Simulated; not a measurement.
# Single-point calculation, with input and output: C3H9S3Tm

The run: single-point calculation of C3H9S3Tm (Tm(SMe)3), multiplicity 3. Method and program: ROHF/def2-TZVP.

The geometry comes from this level: PBE-D4/def2-SVP.

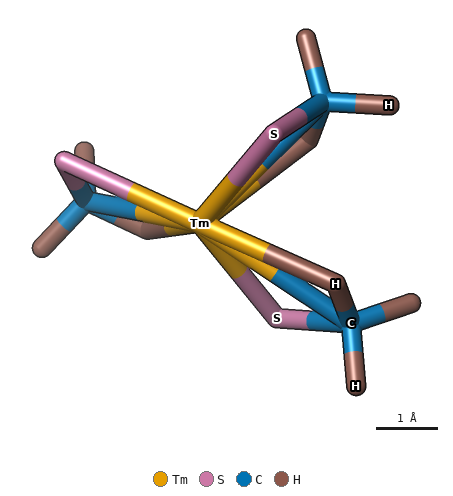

The structure (stick view, seen at a tilt). Sticks mark near contacts. Bond lengths as drawn: C–H 1.11 to 1.13 Å, C–S 1.84 Å, C–Tm 2.87 to 3.03 Å, H–Tm 2.40 to 2.60 Å and S–Tm 2.55 to 2.57 Å.

The input
```yaml
crystal:
  periodic: [false, false, false]
  atoms:
    - {symbol: Tm, position_ang: [0.169849, 0.773137, 0.753199]}
    - {symbol: S, position_ang: [2.664313, 0.158541, 0.695381]}
    - {symbol: C, position_ang: [2.083853, -0.632175, -0.861119]}
    - {symbol: H, position_ang: [0.962015, -0.666962, -0.998020]}
    - {symbol: H, position_ang: [2.394969, -1.695177, -0.893390]}
    - {symbol: H, position_ang: [2.498719, -0.108680, -1.744384]}
    - {symbol: S, position_ang: [-0.240288, 3.120894, -0.153035]}
    - {symbol: C, position_ang: [-1.785304, 2.420356, -0.870491]}
    - {symbol: H, position_ang: [-1.897728, 1.312244, -0.724994]}
    - {symbol: H, position_ang: [-1.809007, 2.600545, -1.963036]}
    - {symbol: H, position_ang: [-2.678388, 2.887038, -0.410036]}
    - {symbol: S, position_ang: [-1.642080, -1.042539, 0.657563]}
    - {symbol: C, position_ang: [-0.390243, -2.102244, 1.493891]}
    - {symbol: H, position_ang: [0.603146, -1.597321, 1.651362]}
    - {symbol: H, position_ang: [-0.176706, -2.999911, 0.879794]}
    - {symbol: H, position_ang: [-0.757110, -2.427765, 2.487295]}
basis:
  gaussian: {orbitals: def2-TZVP, final_grid: {core_spheres: 8, valence_spheres: 7, degree: 23}, nuclear_model: gaussian}
magnetization: {spin_polarized: false, initial_magnetization: 2}
hamiltonian: {xc: {name: HF}}
scf: {omitted_lower_state_checks: [starts]}
```

Command:
```bash
dft run in.yaml --threads 4 --pin off --events-out ev --progress --plain --max-ram 9574MiB
```

The program's output
```
Functional definition: HF
  name "HF"
  cite "Fock, Z. Phys. 61, 126 (1930) doi:10.1007/BF01340294"
  parent pbe
  exchange = exact_x
  correlation = 0
these checks for a lower state are left out or cut short: starts
2941 factors; their error is unknown
mean field evaluation 1: about -65114.8753 eV, gradient 1.2e2 eV
mean field evaluation 2: about -62522.4593 eV, gradient 1.3e3 eV
mean field evaluation 4: about -65120.8566 eV, gradient 9.5e1 eV
mean field evaluation 8: about -65138.1105 eV, gradient 4.5e1 eV
mean field evaluation 16: about -65140.4084 eV, gradient 2.8e0 eV
mean field evaluation 32: about -65141.2973 eV, gradient 7.4e-1 eV
mean field -65141.29786170 eV, -2393.8985420599 hartree, gradient 9.0e-6 eV, S^2 2.000000; 0 other end points of the search recorded, 0 dependent functions left out
reference -65141.29786170 eV, -2393.8985420599 hartree; 59, 57 occupied and 295, 297 virtual orbitals, 2941 factors
Total energy: -65141.29786170 eV, -2393.8985420599 hartree
Checks for a lower state left out: starts
```

Summary

| quantity | value |
| --- | --- |
| outcome | converged |
| total energy | −65141.2979 eV |
| ⟨S²⟩ | 2.000 |
| SCF solution under orbital rotations | stable |
| hardware | 4 threads of Arm Neoverse V1, 23 GiB of memory available, shared host |
| wall time | 4.2 min (CPU time 17 min) |
| peak memory | 4 GiB |
